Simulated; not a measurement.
# Vibrational modes of WSe₂

WSe₂ (space group P6₃/mmc, No. 194), a = 3.271 Å and c = 13.225 Å. The arrows show how the atoms move in two of the vibrations at the zone centre; half a period later all arrows turn round. Modes computed with PBEsol by linear response (a plane-wave cutoff of 420 eV and 9 × 9 × 2 k-points), at the computed lattice constants.

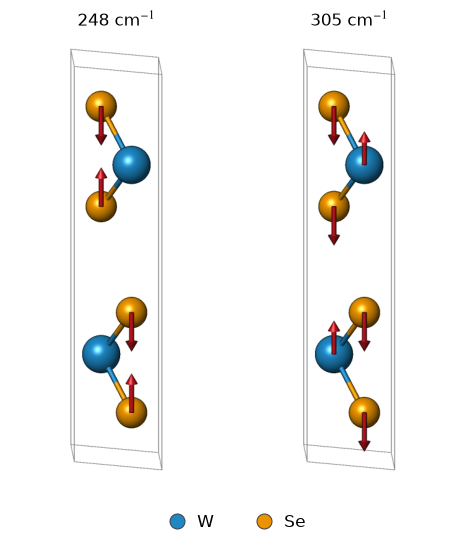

The mode at 248 cm⁻¹: only Se atoms move. The mode at 305 cm⁻¹: Se has 54 % of the kinetic energy.

Its layers are held together partly by dispersion forces, which PBEsol leaves out, so spacings and soft modes between them are uncertain.

The run (DFPT phonons, PBEsol, WSe2, 6 atoms, k-mesh 9×9×2, cutoff 420 eV) took 3.1 min on 4 threads of Intel Xeon at 2.50GHz (Skylake/Cascade Lake), shared host.
